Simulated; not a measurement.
Consider CaSe (Fm-3m), space group Fm-3m.

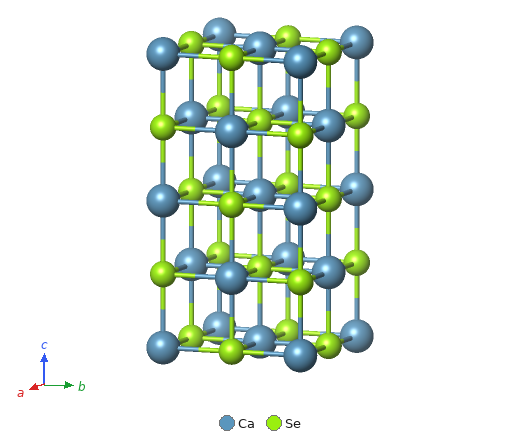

The structure (calcium blue, selenium green). 1×1×2 conventional cells are drawn. Some periodic images of atoms are drawn too.

The structure is cubic, space group Fm-3m (No. 225). The conventional cell has a = 5.958 Å, b = 5.958 Å, c = 5.958 Å, α = 90.00°, β = 90.00°, γ = 90.00°. Nearest to Ca lie 6 Se at 2.98 Å. Nearest to Se lie 6 Ca at 2.98 Å. Farther neighbours and most contacts between anions are not listed.

```cif
data_structure
_symmetry_space_group_name_H-M 'P 1'
_symmetry_Int_Tables_number 1
_cell_length_a 4.2129
_cell_length_b 4.2129
_cell_length_c 4.2129
_cell_angle_alpha 60.000
_cell_angle_beta 60.000
_cell_angle_gamma 60.000
_cell_volume 52.87
loop_
_atom_site_label
_atom_site_type_symbol
_atom_site_fract_x
_atom_site_fract_y
_atom_site_fract_z
_atom_site_occupancy
Ca1 Ca 0.00000 0.00000 0.00000 1
Se2 Se 0.50000 0.50000 0.50000 1
```

Computed with an electronic-structure code: DFT PBE, scalar-relativistic, plane waves, PAW. Settings: cutoff 420 eV, 12×12×12 k-mesh, 2×2×2 q-mesh, fixed occupations.

The database entry behind the starting cell differs from later determinations by our own check (0.1 to 0.3 % short, probably kX units), so it need not match the best structure at ambient conditions.

**Question.** Predict the static dielectric tensor (ions relaxed, fixed cell).

Cubic symmetry reduces a second-rank tensor to one number. Polar modes add to the electronic screening, so the static value lies above ε∞ (5.62 on average), here by 6.91. The static dielectric tensor (ions relaxed, fixed cell) is isotropic, 12.54.

Static dielectric tensor (ions relaxed, fixed cell):

```
12.54  0.00  0.00
 0.00 12.54  0.00
 0.00  0.00 12.54
```

Measured cost: 58 s on 4 threads of Arm Neoverse V1, shared host (DFPT phonons, PBE, CaSe, 2 atoms, k-mesh 12×12×12, cutoff 420 eV, q-mesh 2×2×2).

[Logs are printed without paths, hosts, clocks, repeated set-up lines and the standing remarks that a program may print on its own settings, such as how far it seeks lower states.]

[Hosts, paths, dates, database ids (printed as entryN), source tags and the programs' standing remarks are cut or masked in the printed files.]
